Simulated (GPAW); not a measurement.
Two runs for the S K edge of atom 2 in TaS2 (R-3m). Run A: GPAW, LDA, excited-electron core hole (neutral cell), 12-atom cell with 6.6 Å between holes, 6×6×6 k points, dipole transitions, Gaussian full width 0.9 eV up to 4 eV, rising linearly to 3.5 eV at 25 eV, without spin-orbit coupling. Run B differs in one choice.

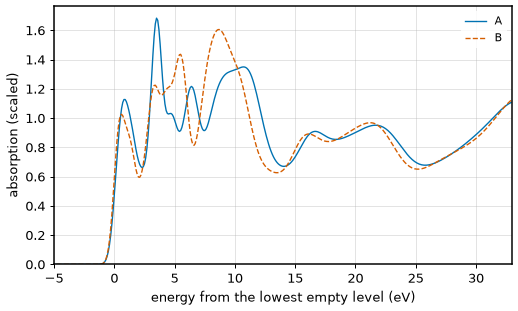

Energy from the lowest empty level; intensity scaled to a mean of 1 over the first 20 eV.

The database entry behind the starting cell has ideal inner coordinates that were not refined, so it need not match the best structure at ambient conditions.

What was changed?
a) the size of the supercell
b) the volume of the cell
c) the broadening
d) the plane-wave cutoff

(a): run B changes the supercell atoms from 12 to 3, and the k mesh follows the cell. Against the first run the r.m.s. difference is 20 %. Another feature, at 8.7 eV (1.61), becomes the highest below 16 eV; the one at 3.5 eV (1.68) is now at 3.4 eV (1.23). Other settings could leave a like mark; this is the one that was changed.

Run times and hardware (GPAW, LDA, TaS2, cutoff 430 eV), all on 4 MPI ranks of Arm Neoverse V2, shared host:

| run | atoms | k-mesh | spectrum's k-mesh | empty bands | core hole | wall time |
| --- | --- | --- | --- | --- | --- | --- |
| SCF | 3 | 9×9×9 | – | – | – | 39 s |
| core-level spectrum | 12 | 5×5×5 | 6×6×6 | 161 | XCH | 11 min |
| core-level spectrum (altered settings) | 3 | 9×9×9 | 11×11×11 | 43 | XCH | 5.8 min |

[Hosts, paths, dates, database ids (printed as entryN), source tags and the programs' standing remarks are cut or masked in the printed files.]

[Lists of maxima count a maximum above −3 eV only where it reaches 4 % of the highest in the window and stands out from its surroundings by 2 % of it (1.5 % where it reaches 55 %); shoulders and weaker maxima are passed over, and of the rest the first, up to two pre-edge ones and the few strongest are named.]
